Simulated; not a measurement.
# V_Mg in MgO: formation energy and charge states

A Mg vacancy (V_Mg) in MgO (Fm3̄m), in a supercell of 54 atoms. The total energies were computed with r²SCAN. Formation energies are given with chemical potentials of the pure elements. For Mg this is the Mg-rich limit, where the defect costs the most; under O-rich conditions every energy is 5.90 eV lower. Each straight piece belongs to one charge state, whose charge is the slope; dots mark the transition levels.

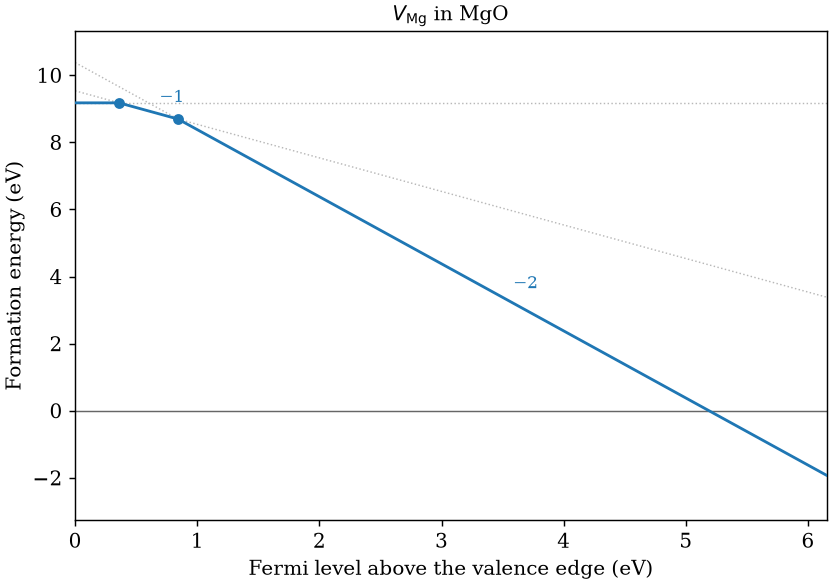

## Questions

1. Which charge state is the lowest with the Fermi level 1.2 eV above the valence edge, and what does the defect cost there?
2. Where is the level ε(−1/−2)?
3. Does it act as a donor or an acceptor when the Fermi level is in the middle of the gap?

## Answers

1. −2, at 7.98 eV.
2. 0.84 eV above the valence edge, which is 5.31 eV below the conduction edge.
3. As an acceptor: it is negatively charged.

Where a line runs below zero the crystal would take up the defect until the Fermi level has moved. Charge states from +1 to −2 were run. In charge state +1 carriers would sit in a band of the host, so it is left out. The corrections for finite cell size reach 1.74 eV. The gap is 6.15 eV in r²SCAN, as a rule still less than the measured one.

Measured cost of this study's runs, whether or not they are used above, all on 4 threads of Arm Neoverse V2, shared host:

| run | level | formula | atoms | charge | k-mesh | cutoff | runs | wall time |
| --- | --- | --- | --- | --- | --- | --- | --- | --- |
| relaxation of atoms | r2SCAN | Mg26O27 | 53 | -2 | 1×1×1 | 500 eV | 1 | 42 s |
| relaxation of atoms | r2SCAN, spin-polarised | Mg26O27 | 53 | -1 | 1×1×1 | 500 eV | 1 | 5.9 min |
| relaxation of atoms | r2SCAN | Mg26O27 | 53 | 0 | 1×1×1 | 500 eV | 1 | 87 s |
| relaxation of atoms | r2SCAN, spin-polarised | Mg26O27 | 53 | +1 | 1×1×1 | 500 eV | 1 | 6.1 min |
| relaxation of atoms | r2SCAN, spin-polarised | Mg26O27 | 53 | 0 | 1×1×1 | 500 eV | 1 | 4 min |
| SCF and bands | r2SCAN | MgO | 2 | 0 | 3×3×3 | 500 eV | 1 | 0.74 s |
| SCF, from a saved state | r2SCAN | Mg26O27 | 53 | -2 | 2×2×2 | 500 eV | 1 | 43 s |
| SCF, from a saved state | r2SCAN | Mg26O27 | 53 | 0 | 2×2×2 | 500 eV | 4 | 59 to 79 s each |
| SCF and fields at the nuclei, from a saved state | r2SCAN, spin-polarised | Mg26O27 | 53 | -1 | 2×2×2 | 500 eV | 1 | 2.7 min |
| SCF and fields at the nuclei, from a saved state | r2SCAN, spin-polarised | Mg26O27 | 53 | +1 | 2×2×2 | 500 eV | 1 | 3.2 min |
| SCF and fields at the nuclei, from a saved state | r2SCAN, spin-polarised | Mg26O27 | 53 | 0 | 2×2×2 | 500 eV | 1 | 2.7 min |
| SCF and bands | r2SCAN | MgO | 2 | 0 | 6×6×6 | 500 eV | 1 | 0.86 s |
| place-levels (post-processing) | r2SCAN | Mg26O27 | 53 | 0 | – | – | 1 | 0.41 s |

Each time is that of one step. Some steps read the files of earlier runs, which need not all be listed here.
